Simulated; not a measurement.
**Ti4CuAg(001) (P4/mmm bulk, the cell from a database of computed structures, not from a measurement, 7 atomic planes (those closer than 0.6 Å count as one), 11 Å, Ag-terminated, slab composition Ag2Ti4Cu): images, spectra and barriers**

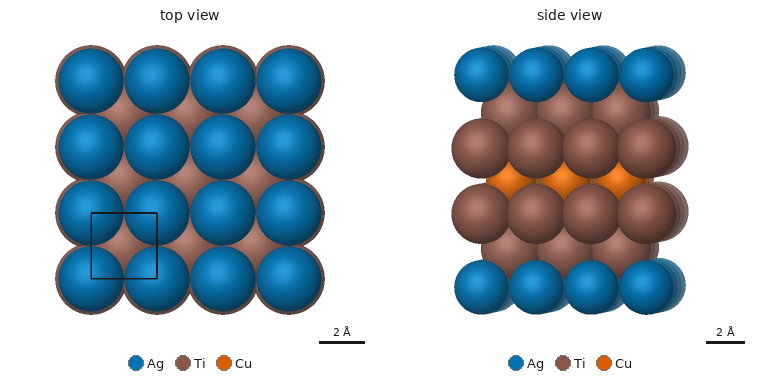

The relaxed structure from above and from the side.

These are results of DFT PBE, scalar-relativistic, plane waves, PAW, not measurements. Cutoff 420 eV, 17 × 17 k-points, Gaussian smearing 0.1 eV, dipole correction. The slab is a cut without reconstruction beyond its cell, at the source's lattice constants, with its lower half held fixed and the rest relaxed. No spin polarisation. The run couldn't confirm all of its levels under its output density. The run warns that the functional's potential is rough in the thin density of the vacuum, where the tip is; weak contrasts and barriers may feel it.

Images follow the Tersoff–Hamann model: the current is the local density of the sample's states between the Fermi level and the bias, at the tip's centre. Bias windows are sharp sums over the levels of the k mesh.

Input

```yaml
crystal:
  lattice:
    - [2.93379467, 0.0, 0.0]
    - [0.0, 2.93379467, 0.0]
    - [0.0, 0.0, 29.2545101867]
  atoms:
    - { symbol: Ag, position: [0.0, 0.0, 0.3076448706] }
    - { symbol: Ti, position: [0.5, 0.5, 0.3772666504] }
    - { symbol: Ti, position: [0.0, 0.0, 0.4413495102] }
    - { symbol: Cu, position: [0.5, 0.5, 0.5008646424] }
    - { symbol: Ti, position: [0.0, 0.0, 0.5604404221] }
    - { symbol: Ti, position: [0.5, 0.5, 0.6250144126] }
    - { symbol: Ag, position: [0.0, 0.0, 0.6943515639] }
basis:
  ecutwfc: 420
  fft_grid_basis: typed
kpoints:
  mp_grid: { grid: [17, 17, 1] }
hamiltonian:
  xc: pbe
scf:
  occupations: { method: gaussian, width: 0.1 }
output:
  forces: true
  eigenvalues: true
  band_densities:
    - { e_range: [-2.0, -1.0] }
    - { e_range: [-1.0, -0.5] }
    - { e_range: [-0.5, -0.25] }
    - { e_range: [-0.25, 0.0] }
    - { e_range: [0.0, 0.25] }
    - { e_range: [0.25, 0.5] }
    - { e_range: [0.5, 1.0] }
    - { e_range: [1.0, 1.5] }
  band_residual_tolerance: 1.0e-05
  write_potential: true
  elf: true
  write_density: true
  volumetric_format: npy
efield:
  axis: 3
  dipole_correction: true
  ramp_width: 0.04
checkpoint:
  read: start.run
  write: ck
  compress: false
  write_wavefunctions: false
  write_every: 100000
```

Command:

```sh
dft run input.yaml --threads 1 --pin off --max-ram 2211MiB --backend cpu --events-out ev --progress --plain --runs-dir out
```

Run time of this step alone (it restarts from the relaxed density): 3 min on 1 thread of Arm Neoverse V1, with other jobs on the host, peak memory 0.88 GiB.

### 1. One image

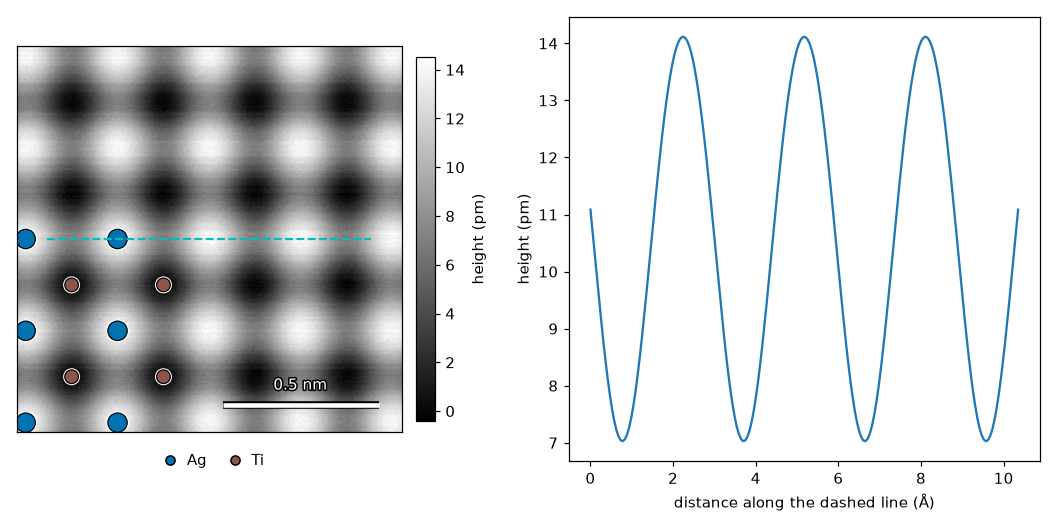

Constant-current image at a set point of 3.2 × 10⁻⁴ e/Å³ of this surface, sample bias −2.00 V. The atoms seen from above are drawn over one corner (deeper ones smaller). The right panel is the profile along the dashed line. Noise was added to mimic a scan.

> What lies under the maxima and minima of this image?

The brightest spots lie over the top Ag atoms; the darkest points are over the sites above the Ti atoms 2.0 Å below the top plane. The corrugation is 14 pm at a mean tip height of 3.0 Å.

### 2. Approach curves

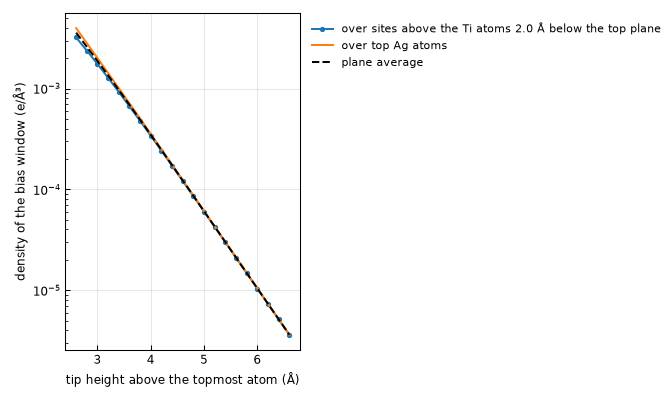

Approach curves over this surface at a sample bias of +1.50 V.

> Estimate the decay constant and the apparent barrier, and compare with the vacuum level, which the run puts 3.76 eV above zero bias.

Near 4 Å the plane average falls as exp(−1.73 z/Å), a factor of 5.6 per ångström, which gives an apparent barrier of 2.8 eV (0.952 eV Å² times the slope squared). The upper edge of the window lies 2.26 eV under the vacuum level. The apparent barrier is above 2.26 eV. At 4 Å the 0.50 eV of states nearest the upper edge carry 46 % of the density.

### 3. States by depth

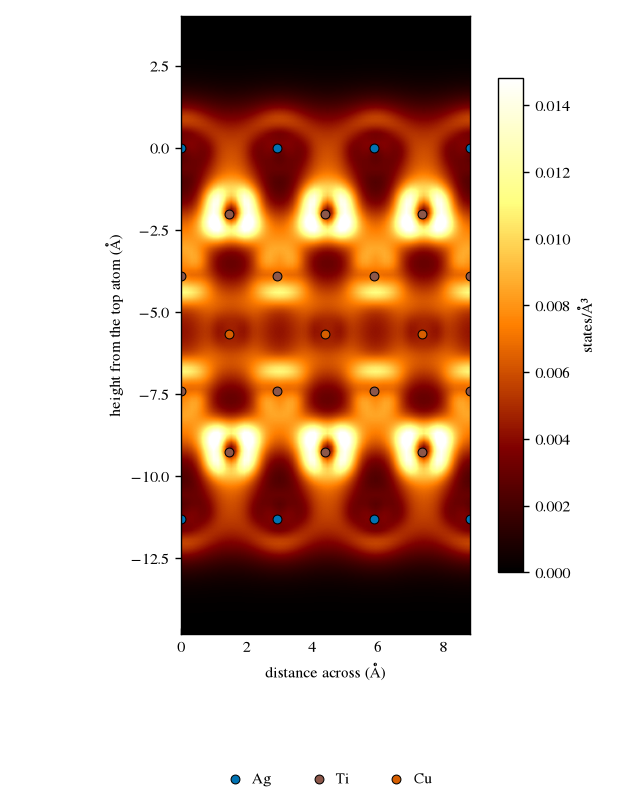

Density of all states between −0.25 and 0.00 eV (zero: the Fermi level) of this surface: side view, averaged along the second cell vector.

The picture shows the smooth PAW orbitals' density alone, which lacks about 26 % of these states' charge, near the nuclei; the shares below count all of it.

> Where in the slab do these states sit?

The window holds 1.1 states per cell. Shares by plane (space cut midway between planes), top to bottom: Ag 10 %, Ti 21 %, Ti 14 %, Cu 10 %, Ti 15 %, Ti 20 %, Ag 10 %; the outer planes' shares include the vacuum, and density in a gap between layers is shared out between the planes on either side.
